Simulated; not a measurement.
**The cluster K₂F₂: one molecule under many settings**

How do the results and run time of the cluster K₂F₂ respond when the settings are drawn wide?

Program: an electronic-structure code, Gaussian basis. Level of theory: the settings change from run to run. These are calculated values, not measurements.

1 further run of the same task is left out (set aside as unsound or not needed). Runs told in other sessions of the task aren't counted.

### 1 The geometry

The structure was relaxed beforehand with PBE0-D4 in a triple-zeta def2 set.

4 atoms, charge 0, spin multiplicity 1.

Atoms are counted from 1 here; the program's logs count them from 0.

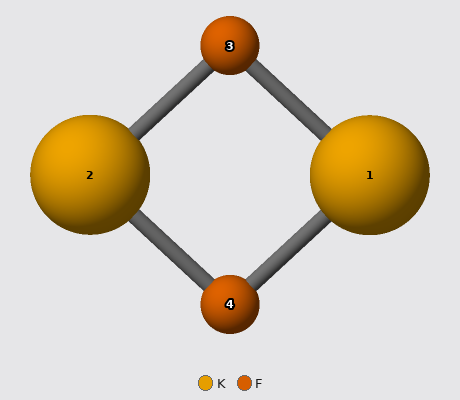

The structure; potassium amber, fluorine orange; atoms are numbered from 1 in the order of the file.

### 2 B97/def2-mTZVP

in.yaml

```yaml
crystal:
  periodic: [false, false, false]
  atoms:
    - {symbol: K, position_ang: [0.781995, 0.684336, -1.398721]}
    - {symbol: K, position_ang: [-0.781848, -0.684124, 1.398910]}
    - {symbol: F, position_ang: [1.199367, -1.077607, 0.143335]}
    - {symbol: F, position_ang: [-1.199514, 1.077396, -0.143523]}
basis:
  gaussian: {orbitals: def2-mTZVP}
hamiltonian: {xc: {name: B97}}
scf: {omitted_lower_state_checks: [starts]}
output: {forces: true}
```

The run is started by

```console
$ dft run in.yaml --threads 4 --pin off --events-out ev --progress --plain --max-ram 3916MiB
```

The program printed:

```text
Functional definition: B97
  name "B97"
  cite "Becke, J. Chem. Phys. 107, 8554 (1997) doi:10.1063/1.475007"
  parameter cx = 0.1943
  parameter cx0 = 0.8094
  parameter cx1 = 0.5073
  parameter cx2 = 0.7481
  parameter css0 = 0.1737
  parameter css1 = 2.3487
  parameter css2 = -2.4868
  parameter cos0 = 0.9454
  parameter cos1 = 0.7471
  parameter cos2 = -4.5961
  exchange = spin_sum(e_x_unif_s*poly(b97_u_x, cx0, cx1, cx2)) + cx*exact_x
  correlation = spin_sum(e_c_pw_same_spin*poly(b97_u_same, css0, css1, css2))
      + integral(e_c_pw_opposite_spin*poly(b97_u_opposite, cos0, cos1, cos2))
these checks for a lower state are left out or cut short: starts
738 factors; integrals over basis functions are off by at most 2.0e-4 eV
mean field evaluation 1: about -38075.5166 eV, gradient 7.3e1 eV
mean field evaluation 2: about -37866.9777 eV, gradient 2.8e2 eV
mean field evaluation 4: about -38083.5762 eV, gradient 3.0e0 eV
mean field evaluation 8: about -38083.6589 eV, gradient 8.6e-2 eV
mean field evaluation 16: about -38083.6589 eV, gradient 3.2e-5 eV
mean field -38083.65890332 eV, -1399.5486506660 hartree, gradient 3.2e-5 eV, S^2 0.000000; 0 other end points of the search recorded, 0 dependent functions left out
the calculation of the forces begins
reference -38083.65897421 eV, -1399.5486532710 hartree; 28, 28 occupied and 46, 46 virtual orbitals, 738 factors
Total energy: -38083.65897421 eV, -1399.5486532710 hartree
Atom 0 at     0.781995     0.684336    -1.398721 Å, force     0.230410     0.201434    -0.412159 eV/Å
Atom 1 at    -0.781848    -0.684124     1.398910 Å, force    -0.230395    -0.201645     0.412031 eV/Å
Atom 2 at     1.199367    -1.077607     0.143335 Å, force     0.445020    -0.399629     0.053226 eV/Å
Atom 3 at    -1.199514     1.077396    -0.143523 Å, force    -0.445035     0.399840    -0.053098 eV/Å
Dipole moment:     0.000255     0.000368     0.000328 e Å
Checks for a lower state left out: starts
```

Run time: 2.1 s. Hardware: 4 threads of Arm Neoverse V2, shared host.

Largest force 0.601 eV/Å, dipole 0.00 D.

### 3 SVWN5/def2-TZVPP

This run has charge -1, multiplicity 2.

in.yaml, as its differences from that of step 2:

```diff
@@ -8,4 +8,6 @@
 basis:
-  gaussian: {orbitals: def2-mTZVP}
-hamiltonian: {xc: {name: B97}}
+  gaussian: {orbitals: def2-TZVPP}
+total_charge: -1
+magnetization: {spin_polarized: true, initial_magnetization: 1}
+hamiltonian: {xc: {name: SVWN5}}
 scf: {omitted_lower_state_checks: [starts]}
```

The command is unchanged.

The program printed:

```text
Functional definition: SVWN5
  name "SVWN5"
  cite "Dirac, Proc. Camb. Phil. Soc. 26, 376 (1930) doi:10.1017/S0305004100016108"
  cite "Slater, Phys. Rev. 81, 385 (1951) doi:10.1103/PhysRev.81.385"
  cite "Vosko, Wilk & Nusair, Can. J. Phys. 58, 1200 (1980) doi:10.1139/p80-159"
  exchange = slater_x
  correlation = vwn5_c
these checks for a lower state are left out or cut short: starts
962 factors; their error is unknown
mean field evaluation 1: about -37960.8187 eV, gradient 2.2e1 eV
mean field evaluation 2: about -37956.4624 eV, gradient 4.6e1 eV
mean field evaluation 4: about -37962.0186 eV, gradient 2.8e-1 eV
mean field evaluation 8: about -37961.9889 eV, gradient 6.1e-2 eV
mean field evaluation 16: about -37961.9890 eV, gradient 5.3e-5 eV
mean field -37961.98899352 eV, -1395.0773639517 hartree, gradient 5.4e-6 eV, S^2 0.750202; 0 other end points of the search recorded, 0 dependent functions left out
the calculation of the forces begins
reference -37961.98902383 eV, -1395.0773650653 hartree; 29, 28 occupied and 99, 100 virtual orbitals, 962 factors
Total energy: -37961.98902383 eV, -1395.0773650653 hartree
Atom 0 at     0.781995     0.684336    -1.398721 Å, force    -0.109789    -0.096209     0.196352 eV/Å
Atom 1 at    -0.781848    -0.684124     1.398910 Å, force     0.109753     0.095994    -0.196494 eV/Å
Atom 2 at     1.199367    -1.077607     0.143335 Å, force    -0.085445     0.076911    -0.010180 eV/Å
Atom 3 at    -1.199514     1.077396    -0.143523 Å, force     0.085480    -0.076696     0.010322 eV/Å
Dipole moment:     0.000008     0.000030    -0.000001 e Å
Checks for a lower state left out: starts
```

Run time: 1.1 s. Hardware: 4 threads of Arm Neoverse V2, shared host.

Largest force 0.245 eV/Å, ⟨S²⟩ 0.750.

### 4 PBE0/x2c-TZVPPall

Set apart from the defaults: atoms shaken by 0.03 Å, a grid of angular degree 11, D3(BJ) with three-body dispersion.

in.yaml

```yaml
crystal:
  periodic: [false, false, false]
  atoms:
    - {symbol: K, position_ang: [0.790763, 0.672356, -1.416382]}
    - {symbol: K, position_ang: [-0.739957, -0.720367, 1.400286]}
    - {symbol: F, position_ang: [1.201267, -1.040830, 0.135301]}
    - {symbol: F, position_ang: [-1.201283, 1.106519, -0.170616]}
basis:
  gaussian: {orbitals: x2c-TZVPPall, final_grid: {core_spheres: 5, valence_spheres: 4, degree: 11}}
hamiltonian: {xc: {name: PBE0}, dispersion: d3bjatm}
output: {forces: true}
```

The command is unchanged.

The program printed:

```text
Functional definition: PBE0
  name "PBE0"
  cite "Adamo & Barone, J. Chem. Phys. 110, 6158 (1999) doi:10.1063/1.478522"
  cite "Perdew, Burke & Ernzerhof, Phys. Rev. Lett. 77, 3865 (1996) doi:10.1103/PhysRevLett.77.3865"
  parent pbe
  parameter a = 0.25
  parameter kappa = 0.804
  parameter beta = 0.06672455060314922
  exchange = (1 - a)*pbe_x(kappa = kappa, mu = beta*pi^2/3) + a*exact_x
  correlation = pbe_c(beta = beta)
1014 factors; their error is unknown
mean field evaluation 1: about -38198.1368 eV, gradient 7.0e1 eV
mean field evaluation 2: about -38076.5163 eV, gradient 2.4e2 eV
mean field evaluation 4: about -38205.5303 eV, gradient 2.1e1 eV
mean field evaluation 8: about -38206.2100 eV, gradient 7.4e-1 eV
mean field evaluation 16: about -38206.2106 eV, gradient 1.9e-5 eV
mean field -38206.21058229 eV, -1404.0523417994 hartree, gradient 1.9e-5 eV, S^2 0.000000; 0 other end points of the search recorded, 0 dependent functions left out
the calculation of the forces begins
reference -38206.21065176 eV, -1404.0523443525 hartree; 28, 28 occupied and 100, 100 virtual orbitals, 1014 factors
Total energy: -38206.26404853 eV, -1404.0543066475 hartree
Relativity: scalar
Atom 0 at     0.790763     0.672356    -1.416382 Å, force    -0.013012     0.127846    -0.119307 eV/Å
Atom 1 at    -0.739957    -0.720367     1.400286 Å, force    -0.168678     0.149642    -0.009066 eV/Å
Atom 2 at     1.201267    -1.040830     0.135301 Å, force     0.117605    -0.109235     0.012094 eV/Å
Atom 3 at    -1.201283     1.106519    -0.170616 Å, force     0.064085    -0.168253     0.116278 eV/Å
Dipole moment:     0.049610    -0.103492     0.023793 e Å
```

Wall time 0.95 s (4 threads of Arm Neoverse V2, shared host).

Largest force 0.226 eV/Å, dipole 0.56 D.

### 5 RPBE/x2c-TZVPPall

Set apart from the defaults: multiplicity 3, atoms shaken by 0.15 Å, D3(BJ) with three-body dispersion, the search for lower states set to light.

in.yaml

```yaml
crystal:
  periodic: [false, false, false]
  atoms:
    - {symbol: K, position_ang: [0.813413, 0.935025, -1.452477]}
    - {symbol: K, position_ang: [-0.819687, -0.798900, 1.356499]}
    - {symbol: F, position_ang: [1.162108, -1.070907, 0.119747]}
    - {symbol: F, position_ang: [-1.123870, 1.104432, 0.011138]}
basis:
  gaussian: {orbitals: x2c-TZVPPall}
magnetization: {spin_polarized: true, initial_magnetization: 2}
hamiltonian: {xc: {name: RPBE}, dispersion: d3bjatm}
scf: {lower_state_search: light}
```

Launched as before.

The program printed:

```text
Functional definition: RPBE
  name "RPBE"
  cite "Hammer, Hansen & Nørskov, Phys. Rev. B 59, 7413 (1999) doi:10.1103/PhysRevB.59.7413"
  cite "Perdew, Burke & Ernzerhof, Phys. Rev. Lett. 77, 3865 (1996) doi:10.1103/PhysRevLett.77.3865"
  parameter kappa = 0.804
  parameter beta = 0.06672455060314922
  exchange = rpbe_x(kappa = kappa, mu = beta*pi^2/3)
  correlation = pbe_c(beta = beta)
972 factors; their error is unknown
mean field evaluation 1: about -38205.5752 eV, gradient 3.9e1 eV
mean field evaluation 2: about -37890.8472 eV, gradient 1.3e2 eV
mean field evaluation 4: about -38205.8559 eV, gradient 3.6e1 eV
mean field evaluation 8: about -38207.4817 eV, gradient 3.0e1 eV
mean field evaluation 16: about -38212.1581 eV, gradient 8.1e-1 eV
mean field evaluation 32: about -38211.1811 eV, gradient 1.3e1 eV
mean field evaluation 64: about -38211.9079 eV, gradient 7.0e0 eV
mean field evaluation 96: about -38211.9268 eV, gradient 1.1e0 eV
mean field evaluation 128: about -38212.0677 eV, gradient 3.0e0 eV
mean field -38212.15523000 eV, -1404.2708035732 hartree, gradient 8.1e-6 eV, S^2 2.002759; 10 other end points of the search recorded, 0 dependent functions left out
reference -38212.15527860 eV, -1404.2708053593 hartree; 29, 27 occupied and 99, 101 virtual orbitals, 972 factors
Total energy: -38212.70675440 eV, -1404.2910717212 hartree
Relativity: scalar
```

Wall time 13 s (4 threads of Arm Neoverse V2, shared host).

⟨S²⟩ 2.003.

### 6 All runs side by side

```
            level  charge  multiplicity  geometry  functions  energy (eV)    time
   B97/def2-mTZVP       0             1   relaxed         74   -38083.659   2.1 s
 SVWN5/def2-TZVPP      -1             2   relaxed        128   -37961.989   1.1 s
PBE0/x2c-TZVPPall       0             1    shaken        128   -38206.264  0.95 s
RPBE/x2c-TZVPPall       0             3    shaken        128   -38212.707    13 s
```

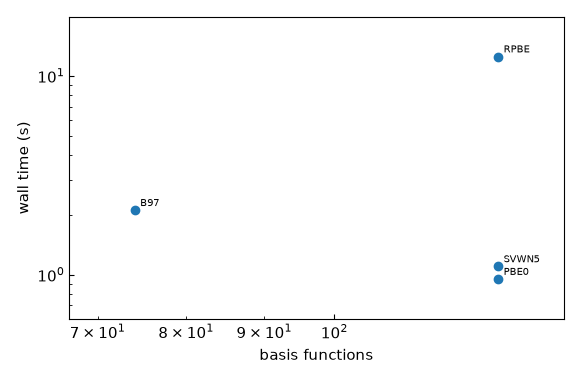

Wall time against the number of basis functions (shared host).

### 7 Results

```
quantity                      value
    runs                          4
quickest  PBE0/x2c-TZVPPall, 0.95 s
 slowest    RPBE/x2c-TZVPPall, 13 s
```

What this shows: The runs differ in state or geometry as well as level, so their energies can't be set against each other. RPBE/x2c-TZVPPall took 13 times as long as PBE0/x2c-TZVPPall. The jobs differ in tasks and options as well as level. At the PBE0-D4/def2-TZVP geometry and in the same state, the sound runs without point charges leave forces up to 0.60 eV/Å (B97/def2-mTZVP).
